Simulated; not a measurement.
**What a change does: single-point calculation on SiO₂**

System: SiO₂ (P3₁21, 9 atoms in the cell).
Method of run A: DFT PBE, scalar-relativistic, plane waves, PAW, PAW set soft_1, no spin polarisation.

The structure derives from an entry of the Crystallography Open Database. Text and figures count atoms from 1; the logs count them from 0 in places.

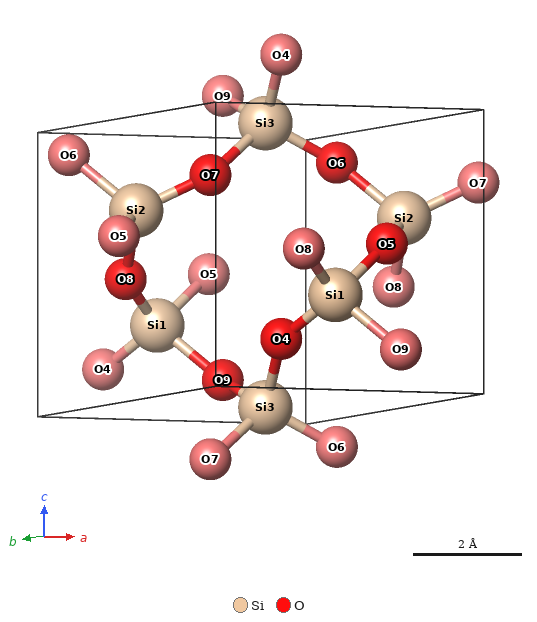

The structure (ball-and-stick view of the cell of the calculation, seen at an oblique angle; neighbours outside the cell are drawn fainter; atoms are numbered from 1 in the order of the input). An atom can appear more than once, as a periodic image. Near neighbours in the periodic cell (some may lie outside the picture): Si has 4 O at 1.55 to 1.71 Å; O has 2 Si at 1.55 to 1.71 Å.

Input file, run A:
```yaml
crystal:
  lattice:
    - [5.0904205377, 0.0, 0.0]
    - [-2.5452102688, 4.4084335016, 0.0]
    - [0.0, 0.0, 5.3617399524]
  atoms:
    - { symbol: Si, position: [0.4467381848, 0.0, 0.3333333333] }
    - { symbol: Si, position: [0.0, 0.4467381848, 0.6666666667] }
    - { symbol: Si, position: [0.5532618152, 0.5532618152, 0.0] }
    - { symbol: O, position: [0.4145274489, 0.2557006051, 0.205385241] }
    - { symbol: O, position: [0.7442993949, 0.1588268438, 0.5387185743] }
    - { symbol: O, position: [0.8411731562, 0.5854725511, 0.8720519076] }
    - { symbol: O, position: [0.2557006051, 0.4145274489, 0.794614759] }
    - { symbol: O, position: [0.1588268438, 0.7442993949, 0.4612814257] }
    - { symbol: O, position: [0.5854725511, 0.8411731562, 0.1279480924] }
basis:
  ecutwfc: 520.0
kpoints:
  mp_grid: { grid: [6, 6, 4] }
hamiltonian:
  xc: pbe
  pseudopotentials: { kind: paw, paw: { folder: soft_1 } }
scf:
  occupations: { method: gaussian, width: 0.05 }
output:
  forces: true
  stress: true
  eigenvalues: true
```

Command:
```bash
dft run input.yaml --threads 2 --pin off --max-ram 4096MiB --backend cpu --events-out ev --progress --plain --runs-dir out
```

Hardware: 2 threads of AMD EPYC (Zen 5), 32 GiB of memory available, shared host.

Output, shortened to warnings, some set-up lines, iterations and results (run A):
```
Basis set: ecut = 520 eV, 3235 PW (Γ), exchange–correlation on 80×80×80 points (8 copies of the dense FFT grid, shifted against one another)
Symmetry: 6 space group operations
k-points: 24 of 144 (time reversal used)
Initial density: superposition of atomic densities (chi_scale 0.1, normalization cell, long waves kept (reshape's long-wave potential 0.01 eV rms))
[...]
SCF iter   1: F=—  HF=-5326.519863 eV  |F-HF|=—  |Δ(HF+E_count)|=         —  Δρ=1.31e-1  dr2=1.87e1  ethr=3.10e-3  ⟨swp⟩=6.8  Hψ=4215  notcnv=0  defer=8
SCF iter   2: F=—  HF=-5321.350706 eV  |F-HF|=—  |Δ(HF+E_count)|=    5.17e0  Δρ=4.38e-2  dr2=9.63e-1  ethr=3.10e-3  ⟨swp⟩=4.6  Hψ=2245  notcnv=0  defer=54
SCF iter   3: F=—  HF=-5321.283034 eV  |F-HF|=—  |Δ(HF+E_count)|=   6.77e-2  Δρ=2.17e-2  dr2=3.06e-1  ethr=2.01e-3  ⟨swp⟩=2.0  Hψ=961  notcnv=0  defer=34
SCF iter   4: F=—  HF=-5321.302084 eV  |F-HF|=—  |Δ(HF+E_count)|=   1.91e-2  Δρ=1.75e-3  dr2=3.38e-3  ethr=6.38e-4  ⟨swp⟩=3.0  Hψ=1468  notcnv=0  defer=34
SCF iter   5: F=—  HF=-5321.306546 eV  |F-HF|=—  |Δ(HF+E_count)|=   4.46e-3  Δρ=5.51e-4  dr2=2.80e-4  ethr=7.03e-6  ⟨swp⟩=2.2  Hψ=1417  notcnv=0  defer=34
SCF iter   6: F=—  HF=-5321.306707 eV  |F-HF|=—  |Δ(HF+E_count)|=   1.61e-4  Δρ=5.12e-5  dr2=4.00e-6  ethr=5.83e-7  ⟨swp⟩=2.0  Hψ=1160  notcnv=0  defer=34
SCF iter   7: F=—  HF=-5321.306732 eV  |F-HF|=—  |Δ(HF+E_count)|=   2.52e-5  Δρ=1.11e-5  dr2=1.41e-7  ethr=8.33e-9  ⟨swp⟩=2.0  Hψ=1344  notcnv=0  defer=34
SCF iter   8: F=-5321.306733 eV  HF=-5321.306733 eV  |F-HF|=5.17e-9  |Δ(HF+E_count)|=   3.53e-7  Δρ=2.78e-6  dr2=7.48e-9  ethr=2.08e-10  ⟨swp⟩=13.5  Hψ=4525  notcnv=0
SCF 1 converged in 8 iterations: F = -5321.306733 eV  dr2 = 7.48e-9
SCF converged after 8 iterations
Free energy (F): -5321.306733 eV
Harris-Foulkes:  -5321.306733 eV  (|F-HF|=5.17e-9)
Internal energy: -5321.306733 eV  (E = F + TS)
E sigma→0 (E₀):  -5321.306733 eV
Fermi energy:    4.730536 eV
--- Per-component energies (eV) ---
  E_band       = -229.252730
  E_kinetic    = 1163.473779
  E_local      = -3034.639636  (includes V_loc(G=0)·N_el)
  E_nonlocal   = 380.801857
  E_hartree    = 1115.287293
  E_xc         = -601.807846
  E_vxc        = -695.270779  (∫ρ·V_xc dr)
  E_paw        = -2518.510703  (= ΣΔE_a)
  E_vpaw       = -274.191141  (= ΣTr[D̂ρ^β])
  E_aug_tail   = 0.001324  (compensation charges beyond the density's cutoff)
  E_ewald      = -1825.912801
  E_smearing   = -0.000000  (= −TS)
  E_closure    = -0.000000  (closes the sum)
  Σ components = -5321.306733   (vs F -5321.306733, Δ=0.00e0)
--- Forces (eV/Å), atoms counted from 1 ---
  atom   1  Si     4.48903011    -0.00000000     0.00000000
  atom   2  Si    -2.24451506     3.88761411     0.00000000
  atom   3  Si    -2.24451506    -3.88761411     0.00000000
  atom   4  O     -1.16841726     2.35849506    -1.47351180
  atom   5  O     -1.45830801    -2.19112656    -1.47351180
  atom   6  O      2.62672527    -0.16736850    -1.47351180
  atom   7  O      2.62672527     0.16736850     1.47351180
  atom   8  O     -1.16841726    -2.35849506     1.47351180
  atom   9  O     -1.45830801     2.19112656     1.47351180
  max |Σ_I F_I| component: 8.88e-16 eV/Å
--- Stress (GPa, compression-positive) ---
        3.684259      -0.000000      -0.000000
       -0.000000       3.684259       0.000000
       -0.000000       0.000000      -0.023962
  P = ⅓ Tr σ = 2.4482 GPa (24.482 kbar)
```

For run B the input was changed thus:
```diff
-    - [5.0904205377, 0.0, 0.0]
-    - [-2.5452102688, 4.4084335016, 0.0]
-    - [0.0, 0.0, 5.3617399524]
+    - [4.7791533743, 0.0, 0.0]
+    - [-2.3895766871, 4.1388682307, 0.0]
+    - [0.0, 0.0, 6.0829064148]
-    - { symbol: Si, position: [0.4467381848, 0.0, 0.3333333333] }
-    - { symbol: Si, position: [0.0, 0.4467381848, 0.6666666667] }
-    - { symbol: Si, position: [0.5532618152, 0.5532618152, 0.0] }
+    - { symbol: Si, position: [0.4766091231, 0.0, 0.3333333333] }
+    - { symbol: Si, position: [0.0, 0.4766091231, 0.6666666667] }
+    - { symbol: Si, position: [0.5233908769, 0.5233908769, 0.0] }
```

Predict how the results change.

With the same functional and potentials, run B lies 34.6 meV per atom lower. The gap on the mesh goes from 5.54 to 5.35 eV. The pressure goes from 2.45 to −1.03 GPa. The largest force goes from 4.489 to 1.715 eV/Å. The number of SCF iterations is the same. The plane waves at Γ go from 3235 to 3209.

Output, shortened to warnings, some set-up lines, iterations and results (run B):
```
Basis set: ecut = 520 eV, 3209 PW (Γ), exchange–correlation on 72×72×96 points (8 copies of the dense FFT grid, shifted against one another)
Symmetry: 6 space group operations
k-points: 24 of 144 (time reversal used)
Initial density: superposition of atomic densities (chi_scale 0.1, normalization cell, long waves kept (reshape's long-wave potential 0.01 eV rms))
[...]
SCF iter   1: F=—  HF=-5326.629255 eV  |F-HF|=—  |Δ(HF+E_count)|=         —  Δρ=1.29e-1  dr2=1.82e1  ethr=3.10e-3  ⟨swp⟩=6.7  Hψ=4117  notcnv=0  defer=9
SCF iter   2: F=—  HF=-5321.655617 eV  |F-HF|=—  |Δ(HF+E_count)|=    4.97e0  Δρ=4.34e-2  dr2=9.37e-1  ethr=3.10e-3  ⟨swp⟩=4.2  Hψ=2160  notcnv=0  defer=68
SCF iter   3: F=—  HF=-5321.593789 eV  |F-HF|=—  |Δ(HF+E_count)|=   6.18e-2  Δρ=2.16e-2  dr2=3.09e-1  ethr=1.95e-3  ⟨swp⟩=2.0  Hψ=920  notcnv=0  defer=68
SCF iter   4: F=—  HF=-5321.612738 eV  |F-HF|=—  |Δ(HF+E_count)|=   1.89e-2  Δρ=1.71e-3  dr2=3.11e-3  ethr=6.44e-4  ⟨swp⟩=3.0  Hψ=1448  notcnv=0  defer=68
SCF iter   5: F=—  HF=-5321.617591 eV  |F-HF|=—  |Δ(HF+E_count)|=   4.85e-3  Δρ=5.55e-4  dr2=3.03e-4  ethr=6.48e-6  ⟨swp⟩=2.1  Hψ=1365  notcnv=0  defer=44
SCF iter   6: F=—  HF=-5321.617767 eV  |F-HF|=—  |Δ(HF+E_count)|=   1.77e-4  Δρ=6.75e-5  dr2=6.51e-6  ethr=6.31e-7  ⟨swp⟩=2.0  Hψ=1153  notcnv=0  defer=44
SCF iter   7: F=—  HF=-5321.617783 eV  |F-HF|=—  |Δ(HF+E_count)|=   1.59e-5  Δρ=1.20e-5  dr2=1.22e-7  ethr=1.36e-8  ⟨swp⟩=2.0  Hψ=1343  notcnv=0  defer=44
SCF iter   8: F=-5321.617784 eV  HF=-5321.617784 eV  |F-HF|=5.52e-9  |Δ(HF+E_count)|=   4.00e-7  Δρ=3.08e-6  dr2=9.75e-9  ethr=2.08e-10  ⟨swp⟩=13.9  Hψ=4621  notcnv=0
SCF 1 converged in 8 iterations: F = -5321.617784 eV  dr2 = 9.75e-9
SCF converged after 8 iterations
Free energy (F): -5321.617784 eV
Harris-Foulkes:  -5321.617784 eV  (|F-HF|=5.52e-9)
Internal energy: -5321.617784 eV  (E = F + TS)
E sigma→0 (E₀):  -5321.617784 eV
Fermi energy:    4.728133 eV
--- Per-component energies (eV) ---
  E_band       = -225.495415
  E_kinetic    = 1160.959276
  E_local      = -3013.127546  (includes V_loc(G=0)·N_el)
  E_nonlocal   = 379.262375
  E_hartree    = 1107.613147
  E_xc         = -601.164470
  E_vxc        = -694.513999  (∫ρ·V_xc dr)
  E_paw        = -2517.739973  (= ΣΔE_a)
  E_vpaw       = -273.300851  (= ΣTr[D̂ρ^β])
  E_aug_tail   = 0.001339  (compensation charges beyond the density's cutoff)
  E_ewald      = -1837.421931
  E_smearing   = -0.000000  (= −TS)
  E_closure    = -0.000000  (closes the sum)
  Σ components = -5321.617784   (vs F -5321.617784, Δ=0.00e0)
--- Forces (eV/Å), atoms counted from 1 ---
  atom   1  Si     1.49979095    -0.00000000     0.00000000
  atom   2  Si    -0.74989548     1.29885707    -0.00000000
  atom   3  Si    -0.74989548    -1.29885707    -0.00000000
  atom   4  O     -0.65347094     1.07325470    -1.16722551
  atom   5  O     -0.60273036    -1.10254978    -1.16722551
  atom   6  O      1.25620130     0.02929509    -1.16722551
  atom   7  O      1.25620130    -0.02929509     1.16722551
  atom   8  O     -0.65347094    -1.07325470     1.16722551
  atom   9  O     -0.60273036     1.10254978     1.16722551
  max |Σ_I F_I| component: 2.22e-16 eV/Å
--- Stress (GPa, compression-positive) ---
        5.155140      -0.000000      -0.000000
       -0.000000       5.155140      -0.000000
       -0.000000      -0.000000     -13.388721
  P = ⅓ Tr σ = -1.0261 GPa (-10.261 kbar)
```

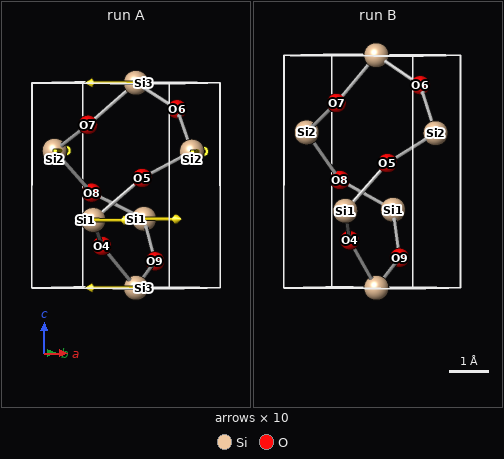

The two input geometries at one scale (ball-and-stick view of the cell of the calculation, seen at an oblique angle). The yellow arrows on the first give the shifts of the atoms relative to the cell, magnified 10 times. The largest moves relative to the cell, 0.14 Å, are those of Si1, Si2 and Si3. O stays in place. The drawn cell changes at constant volume: a = b 5.090 → 4.779 Å (−6.1 %), c 5.362 → 6.083 Å (+13.5 %). Among the contacts that change: Si1–O4 1.551 → 1.597 Å, Si1–O5 1.713 → 1.674 Å.

The two runs side by side:

| quantity | run A | run B |
| --- | --- | --- |
| outcome | converged | converged |
| free energy per atom (eV) | −591.2563 | −591.2909 |
| gap on the mesh (eV) | 5.54 | 5.35 |
| pressure (GPa) | 2.45 | −1.03 |
| largest force (eV/Å) | 4.489 | 1.715 |
| SCF iterations | 8 | 8 |
| irreducible k-points | 24 | 24 |
| plane waves at Γ | 3235 | 3209 |
| wall time (shared host) | 1.9 s | 1.9 s |
